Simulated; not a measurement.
**Y_i (4-fold void) in YF3 (Pnma), charge +1**

Wanted: the geometry of Y_i (4-fold void) at charge +1 in YF3 (Pnma), and the states that it brings. We take a cell of 64 host atoms with 1 Y put in.

Method: plane-wave PAW DFT, PBEsol; relaxation and single points of a defect supercell at fixed charge in a uniform background.

## (1) The structure

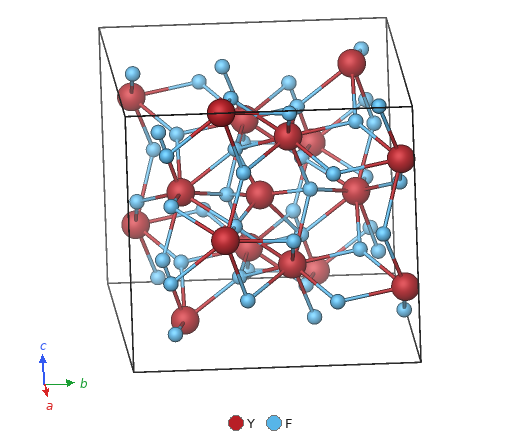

The starting structure, seen slightly off an axis (yttrium red, fluorine blue).

The cell holds 65 atoms: 17 Y and 48 F. Its edges and angles: a = 9.320 Å, b = 9.320 Å, c = 8.738 Å, α = 90.0°, β = 90.0°, γ = 85.6°. It derives from YF3 (space group Pnma). Nearest the centre at fractional (0.287, 0.217, 0.002): Y65 at 0.00 Å, F9 at 1.80 Å, F43 at 1.81 Å, F53 at 1.81 Å, F19 at 1.82 Å, F63 at 2.27 Å, Y7 at 2.59 Å, Y37 at 2.59 Å. The cell carries charge +1.

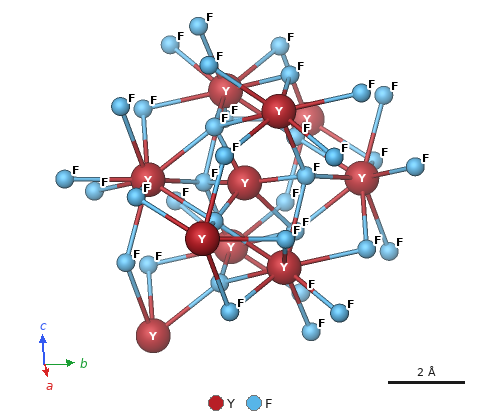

The atoms within 5 Å of the centre.

The host's dielectric constants go in as inputs: (2.82, 2.74, 2.68) for the electrons alone, (10.04, 9.91, 15.72) with the ions, from a response run on this crystal (DFPT, PBEsol) at that run's own cell.

The cell's shortest repeat is 8.7 Å.

## (2) Relaxing the atoms, PBEsol

Each atom starts 0.05 Å or so off its site in a random direction. Forces are taken at one point at (¼, ¼, ¼). The cell holds 1 electron fewer than the neutral one, with a uniform background that keeps it neutral on the whole.

qp1.relax/input.yaml

```yaml
crystal:
  lattice:
    - [6.33103595, 6.83936158, 0.0]
    - [-6.33103595, 6.83936158, 0.0]
    - [0.0, 0.0, 8.73806167]
  atoms:
    - { symbol: "Y", position: [0.19045052, 0.55954948, 0.46932742] }
    - { symbol: "Y", position: [0.69045052, 0.05954948, 0.46932742] }
    - { symbol: "Y", position: [0.05954948, 0.19045052, 0.21932742] }
    - { symbol: "Y", position: [0.55954948, 0.69045052, 0.21932742] }
    - { symbol: "Y", position: [0.44045052, 0.30954948, 0.28067258] }
    - { symbol: "Y", position: [0.94045052, 0.80954948, 0.28067258] }
    - { symbol: "Y", position: [0.30954948, 0.94045052, 0.03067258] }
    - { symbol: "Y", position: [0.80954948, 0.44045052, 0.03067258] }
    - { symbol: F, position: [0.30095837, 0.13589913, 0.1890046] }
    - { symbol: F, position: [0.80095837, 0.63589913, 0.1890046] }
    - { symbol: F, position: [0.44904163, 0.11410087, 0.4390046] }
    - { symbol: F, position: [0.94904163, 0.61410087, 0.4390046] }
    - { symbol: F, position: [0.36410087, 0.69904163, 0.0609954] }
    - { symbol: F, position: [0.86410087, 0.19904163, 0.0609954] }
    - { symbol: F, position: [0.38589913, 0.55095837, 0.3109954] }
    - { symbol: F, position: [0.88589913, 0.05095837, 0.3109954] }
    - { symbol: F, position: [0.38655222, 0.86344778, 0.29472565] }
    - { symbol: F, position: [0.88655222, 0.36344778, 0.29472565] }
    - { symbol: F, position: [0.36344778, 0.38655222, 0.04472565] }
    - { symbol: F, position: [0.86344778, 0.88655222, 0.04472565] }
    - { symbol: F, position: [0.13655222, 0.11344778, 0.45527435] }
    - { symbol: F, position: [0.63655222, 0.61344778, 0.45527435] }
    - { symbol: F, position: [0.11344778, 0.63655222, 0.20527435] }
    - { symbol: F, position: [0.61344778, 0.13655222, 0.20527435] }
    - { symbol: F, position: [0.11410087, 0.94904163, 0.1890046] }
    - { symbol: F, position: [0.61410087, 0.44904163, 0.1890046] }
    - { symbol: F, position: [0.13589913, 0.80095837, 0.4390046] }
    - { symbol: F, position: [0.63589913, 0.30095837, 0.4390046] }
    - { symbol: F, position: [0.05095837, 0.38589913, 0.0609954] }
    - { symbol: F, position: [0.55095837, 0.88589913, 0.0609954] }
    - { symbol: F, position: [0.19904163, 0.36410087, 0.3109954] }
    - { symbol: F, position: [0.69904163, 0.86410087, 0.3109954] }
    - { symbol: "Y", position: [0.19045052, 0.55954948, 0.96932742] }
    - { symbol: "Y", position: [0.69045052, 0.05954948, 0.96932742] }
    - { symbol: "Y", position: [0.05954948, 0.19045052, 0.71932742] }
    - { symbol: "Y", position: [0.55954948, 0.69045052, 0.71932742] }
    - { symbol: "Y", position: [0.44045052, 0.30954948, 0.78067258] }
    - { symbol: "Y", position: [0.94045052, 0.80954948, 0.78067258] }
    - { symbol: "Y", position: [0.30954948, 0.94045052, 0.53067258] }
    - { symbol: "Y", position: [0.80954948, 0.44045052, 0.53067258] }
    - { symbol: F, position: [0.30095837, 0.13589913, 0.6890046] }
    - { symbol: F, position: [0.80095837, 0.63589913, 0.6890046] }
    - { symbol: F, position: [0.44904163, 0.11410087, 0.9390046] }
    - { symbol: F, position: [0.94904163, 0.61410087, 0.9390046] }
    - { symbol: F, position: [0.36410087, 0.69904163, 0.5609954] }
    - { symbol: F, position: [0.86410087, 0.19904163, 0.5609954] }
    - { symbol: F, position: [0.38589913, 0.55095837, 0.8109954] }
    - { symbol: F, position: [0.88589913, 0.05095837, 0.8109954] }
    - { symbol: F, position: [0.38655222, 0.86344778, 0.79472565] }
    - { symbol: F, position: [0.88655222, 0.36344778, 0.79472565] }
    - { symbol: F, position: [0.36344778, 0.38655222, 0.54472565] }
    - { symbol: F, position: [0.86344778, 0.88655222, 0.54472565] }
    - { symbol: F, position: [0.13655222, 0.11344778, 0.95527435] }
    - { symbol: F, position: [0.63655222, 0.61344778, 0.95527435] }
    - { symbol: F, position: [0.11344778, 0.63655222, 0.70527435] }
    - { symbol: F, position: [0.61344778, 0.13655222, 0.70527435] }
    - { symbol: F, position: [0.11410087, 0.94904163, 0.6890046] }
    - { symbol: F, position: [0.61410087, 0.44904163, 0.6890046] }
    - { symbol: F, position: [0.13589913, 0.80095837, 0.9390046] }
    - { symbol: F, position: [0.63589913, 0.30095837, 0.9390046] }
    - { symbol: F, position: [0.05095837, 0.38589913, 0.5609954] }
    - { symbol: F, position: [0.55095837, 0.88589913, 0.5609954] }
    - { symbol: F, position: [0.19904163, 0.36410087, 0.8109954] }
    - { symbol: F, position: [0.69904163, 0.86410087, 0.8109954] }
    - { symbol: "Y", position: [0.287349, 0.217469, 0.00173] }
  host:
    repeats: [1, 1, 2]
    atoms:
      - { symbol: "Y", position: [0.19045052, 0.55954948, 0.93865484] }
      - { symbol: "Y", position: [0.69045052, 0.05954948, 0.93865484] }
      # ... 30 more atoms of the perfect host
total_charge: 1
basis:
  ecutwfc: 420
  xc_grid: 2
hamiltonian:
  xc: pbesol
kpoints:
  mp_grid: { grid: [1, 1, 1], shift: [0.25, 0.25, 0.25] }
scf:
  occupations: { method: fixed }
  max_iter: 60
output:
  forces: true
  charged_corrections:
    epsilon: [2.82, 2.74, 2.68]
    static_epsilon: [10.04, 9.91, 15.72]
    defect_position: [0.287349, 0.217469, 0.00173]
relax:
  f_tol: 0.02
  max_steps: 80
  random_displacement: { amplitude: 0.05, seed: 8763 }
checkpoint:
  write: "../qp1.relax.run"
  compress: false
  write_wavefunctions: true
  write_every: 100000
```

Started as:

```bash
dft run input.yaml --threads 4 --pin off --max-ram 7536MiB --backend cpu --events-out ev --progress --plain --runs-dir out
```

Numbers of over 12 decimals in the logs are rounded to 6 here.

What it wrote:

```text
[... repeated set-up lines and file paths are left out, and long positions are rounded to six places ...]
Engine: dft, aarch64-unknown-linux-gnu
Pseudopotentials: kind: paw
Pseudopotential: Y, paw, valence charge 11, recommended cutoff 420 eV (normal), Y.paw
Pseudopotential: F, paw, valence charge 7, recommended cutoff 420 eV (normal), F.paw
Functional definition: PBEsol
  exchange = pbesol_x
  correlation = pbesol_c
Crystal: 65 atoms, lattice volume = 756.720 Å³
Basis set: ecut = 420 eV, 14795 PW (Γ), exchange–correlation on 128×128×120 points (8 copies of the dense FFT grid, shifted against one another)
Bands: 326, of which v1, the nominal top of the filled ones, is band 261 counted from 1 (260 counted from 0)
Symmetry: 1 space group operations
k-points: 1
Non-local potential: Y, projectors of the file, l = 0: 3, l = 1: 2, l = 2: 2, l = 3: 1
Non-local potential: F, projectors of the file, l = 0: 2, l = 1: 2, l = 2: 1
PAW form: soft (Blöchl's): semilocal exchange-correlation on the pseudo side does not see the compensation charge
PAW frozen core: Y, regenerated for the run's functional, and the local potential with it (the file was generated under x = pbe(κ = 0.804, μ = 0.219515), c = pbe(β = 0.066725))
PAW frozen core: F, regenerated for the run's functional, and the local potential with it (the file was generated under x = pbe(κ = 0.804, μ = 0.219515), c = pbe(β = 0.066725))
PAW one-centre angular grid: Y, 590 points (default); XC on 64 Gauss nodes
PAW one-centre angular grid: F, 110 points (default); XC on 64 Gauss nodes
Initial density: superposition of atomic densities (neutral atoms scaled as one to the charged cell's electrons: chi_scale 0, normalization atom), corrected by the library's trained network
Initial wavefunctions: pseudopotential atomic-orbital guess
Functional: x = pbesol(κ = 0.804, μ = 0.123457), c = pbesol(β = 0.046)
SCF iter   1: F=—  HF=-103065.487949 eV  |F-HF|=—  |Δ(HF+E_count)|=         —  Δρ=1.66e-2  dr2=2.09e0  ethr=1.77e-3  ⟨swp⟩=4.0  Hψ=907  notcnv=0  defer=63
preconditioner: auto → Resta (q_TF=auto, 2.565 Å⁻¹)  ε∞=3.9  [insulator: Δε(μ)=0.443 eV  Ē_g=17.452 eV  n_scr=218 (ndim 8)  ℏωp=29.6 eV  f_vac=0.029  ε∞_Penn≈3.9]
SCF iter   2: F=—  HF=-103065.005277 eV  |F-HF|=—  |Δ(HF+E_count)|=   4.83e-1  Δρ=6.35e-3  dr2=3.62e-1  ethr=4.01e-4  ⟨swp⟩=2.0  Hψ=481  notcnv=0  defer=63
SCF iter   3: F=—  HF=-103064.952033 eV  |F-HF|=—  |Δ(HF+E_count)|=   5.32e-2  Δρ=3.85e-3  dr2=2.00e-1  ethr=6.93e-5  ⟨swp⟩=3.0  Hψ=500  notcnv=0  defer=63
SCF iter   4: F=—  HF=-103064.940432 eV  |F-HF|=—  |Δ(HF+E_count)|=   1.16e-2  Δρ=4.74e-3  dr2=2.79e-1  ethr=3.83e-5  ⟨swp⟩=3.0  Hψ=420  notcnv=0  defer=63
SCF iter   5: F=—  HF=-103064.925008 eV  |F-HF|=—  |Δ(HF+E_count)|=   1.54e-2  Δρ=1.44e-3  dr2=2.15e-2  ethr=3.83e-5  ⟨swp⟩=2.0  Hψ=350  notcnv=0  defer=63
SCF iter   6: F=—  HF=-103064.923054 eV  |F-HF|=—  |Δ(HF+E_count)|=   1.95e-3  Δρ=5.78e-4  dr2=3.94e-3  ethr=4.13e-6  ⟨swp⟩=3.0  Hψ=414  notcnv=0  defer=63
SCF iter   7: F=—  HF=-103064.923999 eV  |F-HF|=—  |Δ(HF+E_count)|=   9.44e-4  Δρ=2.27e-4  dr2=6.45e-4  ethr=7.55e-7  ⟨swp⟩=2.0  Hψ=327  notcnv=0  defer=63
SCF iter   8: F=—  HF=-103064.923978 eV  |F-HF|=—  |Δ(HF+E_count)|=   2.06e-5  Δρ=4.21e-5  dr2=1.48e-5  ethr=1.24e-7  ⟨swp⟩=2.0  Hψ=411  notcnv=0  defer=63
SCF iter   9: F=-103064.923979 eV  HF=-103064.923981 eV  |F-HF|=2.30e-6  |Δ(HF+E_count)|=   2.94e-6  Δρ=2.72e-5  dr2=3.72e-6  ethr=1.92e-9  ⟨swp⟩=4.0  Hψ=997  notcnv=0
SCF 1 converged in 9 iterations: F = -103064.923979 eV  dr2 = 3.72e-6
  greatest PAW one-centre occupation: 0.994 electrons in one spin orbital (limit 2), on the Y atom at site 64 (counted from 0), in its partial waves of l = 0
relax step   1: F+E_penalty+E_count = -103064.92397859 eV  Δ(F+E_penalty+E_count) = +0.000e0 eV  max|allowed force component| = 1.266e1 eV/Å  Δτ_max = 0.0000 Å  (9 SCF iters, dr2 threshold 1.00e-5 eV, accepted)
[... the SCF cycles and remarks between the steps are left out from here to the last step ...]
relax step   2: F+E_penalty+E_count = -103072.67438079 eV  Δ(F+E_penalty+E_count) = -7.750e0 eV  max|allowed force component| = 5.405e0 eV/Å  Δτ_max = 0.1949 Å  (7 SCF iters, dr2 threshold 1.00e-4 eV, accepted)
relax step   3: F+E_penalty+E_count = -103075.04733068 eV  Δ(F+E_penalty+E_count) = -2.373e0 eV  max|allowed force component| = 6.892e-1 eV/Å  Δτ_max = 0.1998 Å  (7 SCF iters, dr2 threshold 1.00e-4 eV, accepted)
relax step   4: F+E_penalty+E_count = -103075.57881966 eV  Δ(F+E_penalty+E_count) = -5.315e-1 eV  max|allowed force component| = 3.898e-1 eV/Å  Δτ_max = 0.2000 Å  (6 SCF iters, dr2 threshold 2.97e-5 eV, accepted)
relax step   5: F+E_penalty+E_count = -103075.75738264 eV  Δ(F+E_penalty+E_count) = -1.786e-1 eV  max|allowed force component| = 3.273e-1 eV/Å  Δτ_max = 0.2000 Å  (7 SCF iters, dr2 threshold 9.50e-6 eV, accepted)
relax step   6: F+E_penalty+E_count = -103075.67397496 eV  Δ(F+E_penalty+E_count) = +8.341e-2 eV  max|allowed force component| = 6.495e-1 eV/Å  Δτ_max = 0.2000 Å  (6 SCF iters, dr2 threshold 3.43e-5 eV, rejected (line search))
relax step   7: F+E_penalty+E_count = -103075.79907533 eV  Δ(F+E_penalty+E_count) = -4.169e-2 eV  max|allowed force component| = 6.655e-2 eV/Å  Δτ_max = 0.0657 Å  (8 SCF iters, accepted)
relax step   8: F+E_penalty+E_count = -103075.80073243 eV  Δ(F+E_penalty+E_count) = -1.657e-3 eV  max|allowed force component| = 3.737e-2 eV/Å  Δτ_max = 0.0130 Å  (7 SCF iters, accepted)
SCF iter   1: F=—  HF=-103075.800412 eV  |F-HF|=—  |Δ(HF+E_count)|=         —  Δρ=5.34e-4  dr2=2.67e-3  ethr=5.46e-6  ⟨swp⟩=5.0  Hψ=582  notcnv=0  defer=63
SCF iter   2: F=—  HF=-103075.799998 eV  |F-HF|=—  |Δ(HF+E_count)|=   4.14e-4  Δρ=2.35e-4  dr2=3.33e-4  ethr=5.12e-7  ⟨swp⟩=2.0  Hψ=498  notcnv=0  defer=63
SCF iter   3: F=—  HF=-103075.799948 eV  |F-HF|=—  |Δ(HF+E_count)|=   5.07e-5  Δρ=1.19e-4  dr2=6.62e-5  ethr=6.37e-8  ⟨swp⟩=2.0  Hψ=422  notcnv=0  defer=57
SCF iter   4: F=—  HF=-103075.801222 eV  |F-HF|=—  |Δ(HF+E_count)|=   1.27e-3  Δρ=2.20e-5  dr2=2.23e-6  ethr=1.27e-8  ⟨swp⟩=2.0  Hψ=513  notcnv=0  defer=57
SCF iter   5: F=—  HF=-103075.801222 eV  |F-HF|=—  |Δ(HF+E_count)|=   2.55e-7  Δρ=1.25e-5  dr2=7.15e-7  ethr=4.28e-10  ⟨swp⟩=2.0  Hψ=530  notcnv=0  defer=57
SCF iter   6: F=-103075.801222 eV  HF=-103075.801222 eV  |F-HF|=1.23e-8  |Δ(HF+E_count)|=   1.33e-7  Δρ=2.59e-6  dr2=3.19e-8  ethr=1.92e-11  ⟨swp⟩=3.0  Hψ=1105  notcnv=0
SCF 9 converged in 6 iterations: F = -103075.801222 eV  dr2 = 3.19e-8
relax step   9: F+E_penalty+E_count = -103075.80122175 eV  Δ(F+E_penalty+E_count) = -4.893e-4 eV  max|allowed force component| = 8.950e-3 eV/Å  Δτ_max = 0.0063 Å  (6 SCF iters, accepted)
NSCF: frozen V_eff on 1 k-points
the band table was solved once a step of the walk had ended and its energy, with any forces and stress, was formed, with the checks that follow a solve (1347 applications of the Hamiltonian). They found nothing against the state; [...]
SCF converged after 6 iterations
Free energy (F): -103075.801222 eV
Harris-Foulkes:  -103075.801222 eV  (|F-HF|=1.23e-8)
Internal energy: -103075.801222 eV  (E = F + TS)
E sigma→0 (E₀):  -103075.801222 eV
Fermi energy:    12.237595 eV
--- Per-component energies (eV) ---
  E_band       = -2414.373306
  E_kinetic    = 15132.578974
  E_local      = -32679.036920  (includes V_loc(G=0)·N_el)
  E_nonlocal   = 4410.831720
  E_hartree    = 11548.546685
  E_xc         = -6727.266233
  E_vxc        = -8282.712783  (∫ρ·V_xc dr)
  E_paw        = -56448.994609  (= ΣΔE_a)
  E_vpaw       = -4093.226341  (= ΣTr[D̂ρ^β])
  E_aug_tail   = 0.098278  (compensation charges beyond the density's cutoff)
  E_ewald      = -38317.125500
  E_core_change = 4.566384  (= ΣΔE_core)
  E_smearing   = -0.000000  (= −TS)
  E_closure    = -0.000000  (closes the sum)
  E_deformation_potential = 17.644342  (in the stress; not in F)
  Σ components = -103075.801222   (vs F -103075.801222, Δ=0.00e0)
--- Forces (eV/Å), atoms counted from 1 ---
  atom   1  Y     -0.00184184     0.00161701    -0.00372445
  atom   2  Y     -0.00162282     0.00062802    -0.00182425
  [... 4 atoms left out ...]
  atom   7  Y     -0.00582795    -0.00145968     0.00453773
  [... 1 atom left out ...]
  atom   9  F     -0.00282234    -0.00131970     0.00147412
  [... 9 atoms left out ...]
  atom  19  F     -0.00103201     0.00777406     0.00627118
  [... 9 atoms left out ...]
  atom  29  F      0.00303536    -0.00630101     0.00331349
  [... 7 atoms left out ...]
  atom  37  Y      0.00038420    -0.00497594     0.00322442
  [... 3 atoms left out ...]
  atom  41  F     -0.00169290    -0.00116072     0.00052862
  [... 1 atom left out ...]
  atom  43  F      0.00426210     0.00350818    -0.00182126
  [... 9 atoms left out ...]
  atom  53  F     -0.00322032    -0.00641943    -0.00323707
  [... 9 atoms left out ...]
  atom  63  F     -0.00000076    -0.00404805    -0.00345484
  [... 1 atom left out ...]
  atom  65  Y      0.00010682     0.00345543     0.00169467
  max |Σ_I F_I| component: 5.62e-5 eV/Å
--- Charged-cell corrections in eV (Makov–Payne, q = +1.000 e, ε = [10.040, 9.910, 15.720]) ---
  F (periodic)     = -103075.801222  (uncorrected; the corrections below are reported, never added to it)
  E_corr1          = +0.187644  (monopole, q²α_M/2ε̄L, of the cell on which ε is isotropic)
  F Makov-Payne    = -103075.613577  (F + E_corr1; no measured alignment; for a localised charge, not one spread in a band: unchecked)
  no potential alignment in this run, which stands beside a crystal: run the host's input off dft write-host-input, and read the two finished runs by dft place-levels (neither reads a slab, a wire or a sheet, whose cell leaves a vacuum)
--- Band table (eV) ---
  k-point 0: bands = ["-32.4550", "-32.4453", "-32.4330", "-32.4307", [... 318 left out ...] "16.1097", "16.2104", "16.2498", "16.2665"]
--- Relaxed structure (9 steps of the walk, 8 accepted, 0 SCFs on fresh bases) ---
  F+E_penalty+E_count = -103075.80122175 eV   max|allowed force component| = 8.950e-3 eV/Å
  atoms:
    - { symbol: Y, position: [0.189065, 0.563964, 0.463399] }
    - { symbol: Y, position: [0.689779, 0.049918, 0.467637] }
    [... 4 atoms left out ...]
    - { symbol: Y, position: [0.313845, 0.920695, 0.047196] }
    [... 1 atom left out ...]
    - { symbol: F, position: [0.341957, 0.126699, 0.195751] }
    [... 9 atoms left out ...]
    - { symbol: F, position: [0.356218, 0.426847, 0.084538] }
    [... 9 atoms left out ...]
    - { symbol: F, position: [0.052231, 0.399444, 0.065255] }
    [... 7 atoms left out ...]
    - { symbol: Y, position: [0.464446, 0.296558, 0.745064] }
    [... 3 atoms left out ...]
    - { symbol: F, position: [0.294117, 0.140798, 0.691062] }
    [... 1 atom left out ...]
    - { symbol: F, position: [0.448015, 0.098772, 0.934946] }
    [... 9 atoms left out ...]
    - { symbol: F, position: [0.144221, 0.071157, 0.915651] }
    [... 9 atoms left out ...]
    - { symbol: F, position: [0.158589, 0.371457, 0.804517] }
    [... 1 atom left out ...]
    - { symbol: Y, position: [0.250111, 0.249042, 0.000185] }
```

Run time: 3.3 min. Hardware: 4 threads of Arm Neoverse N1, shared host; peak memory 1.6 GiB.

The steps of the relaxation:

```tsv
step	energy less that of the first step (eV)	largest force component (eV/Å)
1	0.0000	12.6639
2	-7.7504	5.4052
3	-10.1234	0.6892
4	-10.6548	0.3898
5	-10.8334	0.3273
6	-10.7500	0.6495
7	-10.8751	0.0665
8	-10.8768	0.0374
9	-10.8772	0.0089
```

Relaxation step 6 was tried and not accepted.

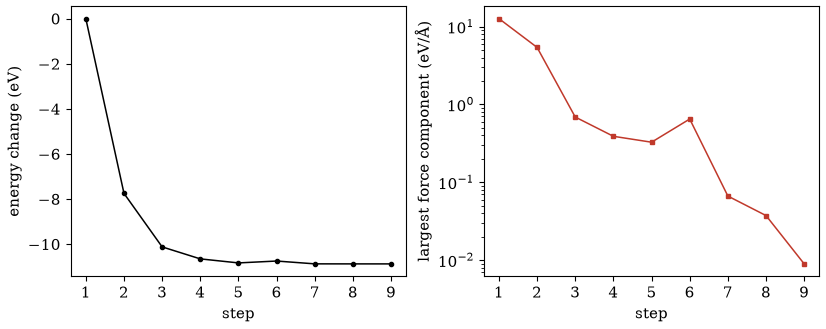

Energy and largest force along the relaxation.

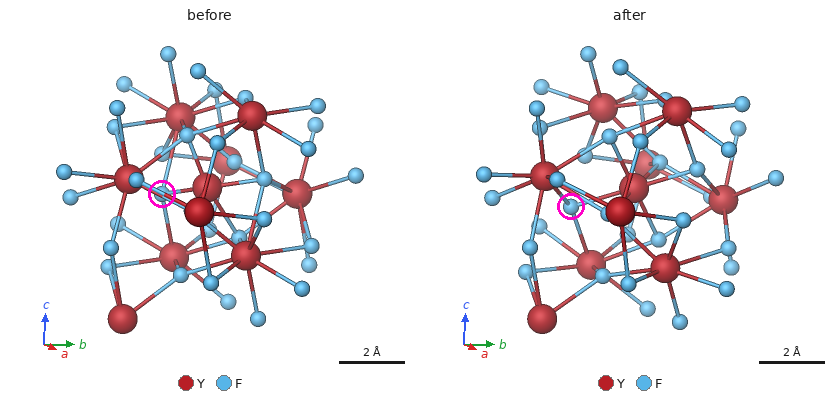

Before and after: the atoms that start within 5 Å of the centre. F53, which moves most, is ringed if it is among them.

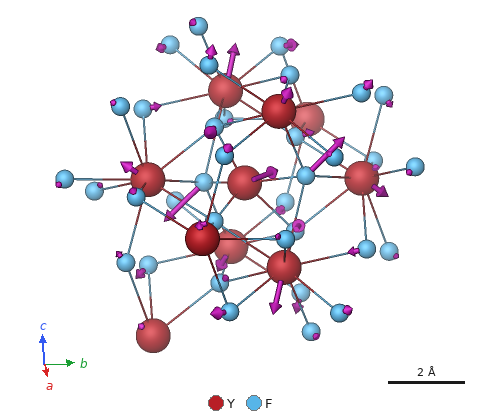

Displacements in the relaxation from the typed sites near the centre, exaggerated, the mean shift taken out; the longest in the cell stands for 0.52 Å.

The atoms that moved most (Å, from the sites as typed, ahead of the random displacement, the mean shift of all atoms taken out):

```tsv
atom	dx	dy	dz	length
F53	0.316	-0.231	-0.347	0.523
F19	-0.301	0.232	0.347	0.515
Y65	-0.436	-0.033	-0.015	0.437
Y37	0.234	0.081	-0.312	0.399
F9	0.318	0.223	0.058	0.393
Y3	-0.221	-0.080	0.313	0.392
F63	-0.303	-0.220	-0.058	0.379
Y5	0.021	0.136	0.204	0.246
```

The largest force component ends at 0.0090 eV/Å, within the tolerance of 0.02 eV/Å. The energy fell by 10.88 eV, counted from the randomly displaced start.

Neighbours of Y65 at the end:

```tsv
atom	distance (Å)
F19	2.126
F53	2.126
F63	2.191
F9	2.191
F43	2.300
F29	2.300
F31	2.901
F41	2.901
```

[end of part 1 of 2]

[Logs are printed without paths, hosts, clocks, repeated set-up lines and the standing remarks that a program may print on its own settings, such as how far it seeks lower states.]

[Hosts, paths, dates, database ids (printed as entryN), source tags and the programs' standing remarks are cut or masked in the printed files.]

[A defect's name tells the site on which it was built; relaxed atoms can leave that site.]

[For some hosts the program warned that the k-mesh of the response run may be too coarse for force constants and the static dielectric constant; such warnings are not shown here.]
